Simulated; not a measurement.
# BSiH3 (triplet): wave-function methods side by side at distance B1–H4 along a hydrogen transfer = 1.430 Å, cc-pVDZ

How much of the correlation energy of BSiH3 (triplet) does each wave-function method recover here?

The runs use an electronic-structure code, Gaussian basis; cc-pVDZ, core rule «outside noble gas», up to 6 orbitals frozen.

Plan: UHF; CCSD(T) on ROHF; CCSD(T) on UHF; BCCD(T) on ROHF; CISD; CCSDT(Q) on ROHF; CCSDT(Q) on UHF; CASSCF and MRCISD+Q, 4 electrons in 4 orbitals; CASSCF and NEVPT2, 4 electrons in 4 orbitals; CASSCF and NEVPT2, 10 electrons in 11 orbitals.

12 further runs of the same task are left out: 4 for a known fault of the program, 6 that didn't finish, 2 set aside as unsound or not needed.

### Step 1. What is computed

The geometry derives from fragments relaxed apart (PBE0/def2-TZVP) and kept rigid, so it is no stationary point. A hydrogen atom is moved between rigid fragments.

5 atoms, charge 0, spin multiplicity 3.

Atoms are counted from 1 here; the program's logs count them from 0.

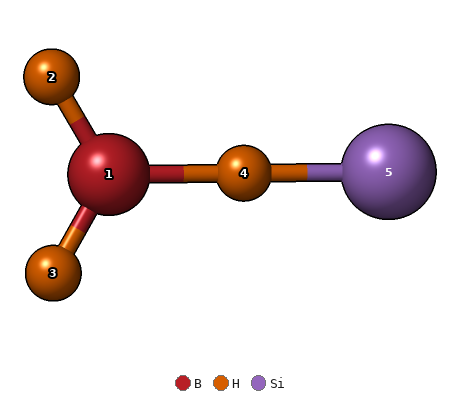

The structure; boron red, hydrogen orange, silicon purple; atoms are numbered from 1 in the order of the file.

In the tables R marks a restricted open-shell determinant and U an unrestricted one; 'valence' is the active space of 10 electrons in 11 orbitals; 'pair' is the active space of 4 electrons in 4 orbitals; energies count from the table's Hartree-Fock row.

### Step 2. UHF

Input file in.yaml:

```yaml
crystal:
  periodic: [false, false, false]
  atoms:
    - {symbol: B, position_ang: [-1.992158, 0.000000, 0.000000]}
    - {symbol: H, position_ang: [-2.588892, 1.033571, 0.000000]}
    - {symbol: H, position_ang: [-2.588892, -1.033571, 0.000000]}
    - {symbol: H, position_ang: [-0.562158, 0.000000, 0.000000]}
    - {symbol: Si, position_ang: [0.972842, 0.000000, 0.000000]}
basis:
  gaussian: {orbitals: cc-pVDZ}
magnetization: {spin_polarized: true, initial_magnetization: 2}
hamiltonian: {xc: hf}
output: {orbitals: {seedname: orbitals}}
```

Started as:

```bash
> dft run in.yaml --threads 1 --pin off --events-out ev --progress --plain --max-ram 2393MiB
```

Output:

```text
Functional definition: HF
  name "HF"
  cite "Fock, Z. Phys. 61, 126 (1930) doi:10.1007/BF01340294"
  parent pbe
  exchange = exact_x
  correlation = 0
446 factors; integrals over basis functions are off by at most 1.3e-3 eV
mean field evaluation 1: about -8575.6260 eV, gradient 8.7e0 eV
mean field evaluation 2: about -8575.6480 eV, gradient 8.7e0 eV
mean field evaluation 4: about -8576.9072 eV, gradient 1.5e0 eV
mean field evaluation 8: about -8577.1168 eV, gradient 1.4e-1 eV
mean field evaluation 16: about -8575.6389 eV, gradient 1.9e0 eV
mean field evaluation 32: about -8575.6701 eV, gradient 1.6e0 eV
mean field evaluation 64: about -8567.6282 eV, gradient 6.8e0 eV
mean field -8577.11731315 eV, -315.2032474793 hartree, gradient 4.8e-5 eV, S^2 2.032372; 0 other end points of the search recorded, 0 dependent functions left out
reference -8577.11731315 eV, -315.2032474793 hartree; 12, 10 occupied and 35, 37 virtual orbitals, 446 factors
Total energy: -8577.11731315 eV, -315.2032474793 hartree
```

Run time: 0.3 s. Hardware: 1 thread of AMD EPYC 9R45, shared host.

From the report: ⟨S²⟩ of the determinant 2.032 (pure triplet: 2.00).

### Step 3. CCSD(T) on ROHF

Changes to in.yaml since step 2:

```diff
@@ -10,4 +10,3 @@
   gaussian: {orbitals: cc-pVDZ}
-magnetization: {spin_polarized: true, initial_magnetization: 2}
-hamiltonian: {xc: hf}
-output: {orbitals: {seedname: orbitals}}
+magnetization: {spin_polarized: false, initial_magnetization: 2}
+correlation: {method: ccsd_t, electrons: outside_noble_gas}
```

Same command.

Output (excerpt; [...] marks lines left out):

```text
Functional definition: HF
  name "HF"
  cite "Fock, Z. Phys. 61, 126 (1930) doi:10.1007/BF01340294"
  parent pbe
[...]
446 factors; integrals over basis functions are off by at most 1.3e-3 eV
[...]
mean field -8576.97356046 eV, -315.1979646655 hartree, gradient 1.7e-6 eV, S^2 2.000000; 7 other end points of the search recorded, 0 dependent functions left out
[...]
determinant -8576.97356046 eV, -315.1979646655 hartree, with singles and doubles -8582.37897541 eV, -315.3966100010 hartree
determinant -8575.49357684 eV, -315.1435762706 hartree, with singles and doubles -8580.98204647 eV, -315.3452738091 hartree
determinant -8575.44365342 eV, -315.1417416188 hartree, with singles and doubles -8580.95834015 eV, -315.3444026179 hartree
determinant -8575.35582981 eV, -315.1385141605 hartree, with singles and doubles -8580.85067101 eV, -315.3404458500 hartree
6 core orbitals not correlated: weight in the atoms' cores, before any rotation towards them, 1.000 or more for the frozen orbitals, at most 0.000 for the correlated occupied ones
reference -8576.97356046 eV, -315.1979646655 hartree; 6, 4 occupied and 35, 37 virtual orbitals, 446 factors
second order -4.19273137 eV of doubles, -0.07274181 eV of singles
cycle   1  -5.40524193 eV  change    1.7e-4 eV  update   2.7e-3
[...]
cycle   9  -5.40712005 eV  change    7.4e-6 eV  update   4.4e-6
perturbative correction -0.15493988 eV, -0.0056939356 hartree
Total energy: -8582.53562039 eV, -315.4023665977 hartree
```

Run time: 1.6 s. Hardware: 1 thread of AMD EPYC 9R45, shared host.

From the report: correlation -5.5621 eV; T1 0.040; largest double amplitude 0.09.

### Step 4. CCSD(T) on UHF

Changes to in.yaml since step 3:

```diff
@@ -10,3 +10,3 @@
   gaussian: {orbitals: cc-pVDZ}
-magnetization: {spin_polarized: false, initial_magnetization: 2}
+magnetization: {spin_polarized: true, initial_magnetization: 2}
 correlation: {method: ccsd_t, electrons: outside_noble_gas}
```

Launched as before.

Output (excerpt; [...] marks lines left out):

```text
Functional definition: HF
  name "HF"
  cite "Fock, Z. Phys. 61, 126 (1930) doi:10.1007/BF01340294"
  parent pbe
[...]
446 factors; integrals over basis functions are off by at most 1.3e-3 eV
[...]
mean field -8577.11731315 eV, -315.2032474793 hartree, gradient 2.0e-6 eV, S^2 2.032372; 8 other end points of the search recorded, 0 dependent functions left out
determinant -8577.11731315 eV, -315.2032474793 hartree, with singles and doubles -8582.38108389 eV, -315.3966874862 hartree
determinant -8575.72174254 eV, -315.1519612055 hartree, with singles and doubles -8580.98612774 eV, -315.3454237933 hartree
determinant -8575.66145626 eV, -315.1497457256 hartree, with singles and doubles -8580.96358616 eV, -315.3445954052 hartree
determinant -8575.57416580 eV, -315.1465378602 hartree, with singles and doubles -8580.85601014 eV, -315.3406420595 hartree
determinant -8574.13389429 eV, -315.0936088585 hartree, with singles and doubles -8578.74201743 eV, -315.2629542602 hartree
6 core orbitals not correlated: weight in the atoms' cores, before any rotation towards them, 1.000 or more for the frozen orbitals, at most 0.000 for the correlated occupied ones
reference -8577.11731315 eV, -315.2032474793 hartree; 6, 4 occupied and 35, 37 virtual orbitals, 446 factors
second order -4.09498865 eV of doubles, -0.00000000 eV of singles
cycle   1  -5.26325941 eV  change    5.1e-4 eV  update   3.6e-3
[...]
cycle  10  -5.26593709 eV  change   -2.6e-6 eV  update   1.8e-6
perturbative correction -0.15193707 eV, -0.0055835845 hartree
Total energy: -8582.53518731 eV, -315.4023506823 hartree
```

Run time: 2 s. Hardware: 1 thread of AMD EPYC 9R45, shared host.

From the report: ⟨S²⟩ of the determinant 2.032 (pure triplet: 2.00); correlation -5.4179 eV; T1 0.041; largest double amplitude 0.09.

### Step 5. BCCD(T) on ROHF

Changes to in.yaml since step 4:

```diff
@@ -10,3 +10,3 @@
   gaussian: {orbitals: cc-pVDZ}
-magnetization: {spin_polarized: true, initial_magnetization: 2}
-correlation: {method: ccsd_t, electrons: outside_noble_gas}
+magnetization: {spin_polarized: false, initial_magnetization: 2}
+correlation: {method: bccd_t, electrons: outside_noble_gas}
```

The command is unchanged.

Output (excerpt; [...] marks lines left out):

```text
Functional definition: HF
  name "HF"
  cite "Fock, Z. Phys. 61, 126 (1930) doi:10.1007/BF01340294"
  parent pbe
[...]
446 factors; integrals over basis functions are off by at most 1.3e-3 eV
[...]
mean field -8576.97356046 eV, -315.1979646655 hartree, gradient 1.7e-6 eV, S^2 2.000000; 7 other end points of the search recorded, 0 dependent functions left out
[...]
determinant -8576.97356046 eV, -315.1979646655 hartree, with singles and doubles -8582.37897541 eV, -315.3966100010 hartree
determinant -8575.49357684 eV, -315.1435762706 hartree, with singles and doubles -8580.98204647 eV, -315.3452738091 hartree
determinant -8575.44365342 eV, -315.1417416188 hartree, with singles and doubles -8580.95834015 eV, -315.3444026179 hartree
determinant -8575.35582981 eV, -315.1385141605 hartree, with singles and doubles -8580.85067101 eV, -315.3404458500 hartree
6 core orbitals not correlated: weight in the atoms' cores, before any rotation towards them, 1.000 or more for the frozen orbitals, at most 0.000 for the correlated occupied ones
reference -8576.97356046 eV, -315.1979646655 hartree; 6, 4 occupied and 35, 37 virtual orbitals, 446 factors
second order -4.19273137 eV of doubles, -0.07274181 eV of singles
cycle   1  -5.39792555 eV  change    7.5e-3 eV  update   1.6e-2
[...]
cycle  11  -5.38842384 eV  change   -1.5e-6 eV  update   5.9e-6
perturbative correction -0.17397509 eV, -0.0063934666 hartree
Total energy: -8582.53595939 eV, -315.4023790558 hartree
```

Run time: 1.9 s. Hardware: 1 thread of AMD EPYC 9R45, shared host.

From the report: correlation -5.5624 eV; largest double amplitude 0.09.

### Step 6. CISD

Changes to in.yaml since step 5:

```diff
@@ -11,2 +11,2 @@
 magnetization: {spin_polarized: false, initial_magnetization: 2}
-correlation: {method: bccd_t, electrons: outside_noble_gas}
+correlation: {active_space: {ras: {orbitals: [4, 2, 35], electrons: 10, max_holes: 2, max_particles: 2}, fixed_orbitals: true}}
```

Launched as before.

Output:

```text
Functional definition: HF
  name "HF"
  cite "Fock, Z. Phys. 61, 126 (1930) doi:10.1007/BF01340294"
  parent pbe
  exchange = exact_x
  correlation = 0
446 factors; integrals over basis functions are off by at most 1.3e-3 eV
mean field evaluation 1: about -8575.5800 eV, gradient 1.1e1 eV
mean field evaluation 2: about -8575.6011 eV, gradient 1.1e1 eV
mean field evaluation 4: about -8576.8395 eV, gradient 1.8e0 eV
mean field evaluation 8: about -8576.9734 eV, gradient 9.3e-2 eV
mean field evaluation 16: about -8573.5186 eV, gradient 1.7e1 eV
mean field evaluation 32: about -8575.7636 eV, gradient 1.2e0 eV
mean field evaluation 64: about -8576.7016 eV, gradient 5.1e0 eV
mean field -8576.97356046 eV, -315.1979646655 hartree, gradient 1.7e-6 eV, S^2 2.000000; 6 other end points of the search recorded, 0 dependent functions left out
reference -8576.97356046 eV, -315.1979646655 hartree; 12, 10 occupied and 35, 37 virtual orbitals, 446 factors
state -8581.96254843 eV, -315.3813065916 hartree
Total energy: -8581.96254843 eV, -315.3813065916 hartree
```

It took 1.5 s on 1 thread of AMD EPYC 9R45, shared host.

From the report: 45,416 determinants.

### Step 7. CCSDT(Q) on ROHF

Changes to in.yaml since step 6:

```diff
@@ -11,2 +11,2 @@
 magnetization: {spin_polarized: false, initial_magnetization: 2}
-correlation: {active_space: {ras: {orbitals: [4, 2, 35], electrons: 10, max_holes: 2, max_particles: 2}, fixed_orbitals: true}}
+correlation: {method: ccsdt_q, electrons: outside_noble_gas}
```

Launched as before.

Output (excerpt; [...] marks lines left out):

```text
Functional definition: HF
  name "HF"
  cite "Fock, Z. Phys. 61, 126 (1930) doi:10.1007/BF01340294"
  parent pbe
[...]
875 factors; integrals over basis functions are off by at most 2.1e-7 eV
[...]
mean field -8576.97357641 eV, -315.1979652516 hartree, gradient 1.7e-6 eV, S^2 2.000000; 7 other end points of the search recorded, 0 dependent functions left out
[...]
determinant -8576.97357641 eV, -315.1979652516 hartree, with singles and doubles -8582.37898159 eV, -315.3966102279 hartree
determinant -8575.49360760 eV, -315.1435774008 hartree, with singles and doubles -8580.98207315 eV, -315.3452747899 hartree
determinant -8575.44366718 eV, -315.1417421242 hartree, with singles and doubles -8580.95834774 eV, -315.3444028969 hartree
determinant -8575.35584187 eV, -315.1385146039 hartree, with singles and doubles -8580.85067693 eV, -315.3404460676 hartree
6 core orbitals not correlated: weight in the atoms' cores, before any rotation towards them, 1.000 or more for the frozen orbitals, at most 0.000 for the correlated occupied ones
reference -8576.97357641 eV, -315.1979652516 hartree; 6, 4 occupied and 35, 37 virtual orbitals, 875 factors
second order -4.19275306 eV of doubles, -0.07274186 eV of singles
cycle   1  -5.07252618 eV  change   -8.1e-1 eV  update   8.7e-2
[...]
cycle  20  -5.60704923 eV  change   -5.7e-7 eV  update   6.7e-7
perturbative correction -0.00755040 eV, -0.0002774722 hartree
Total energy: -8582.58817604 eV, -315.4042979824 hartree
```

Wall time 18 s (1 thread of AMD EPYC 9R45, shared host); peak memory 0.53 GiB.

From the report: correlation -5.6146 eV; T1 0.046; largest double amplitude 0.10.

(Part 1 of 2 ends here.)
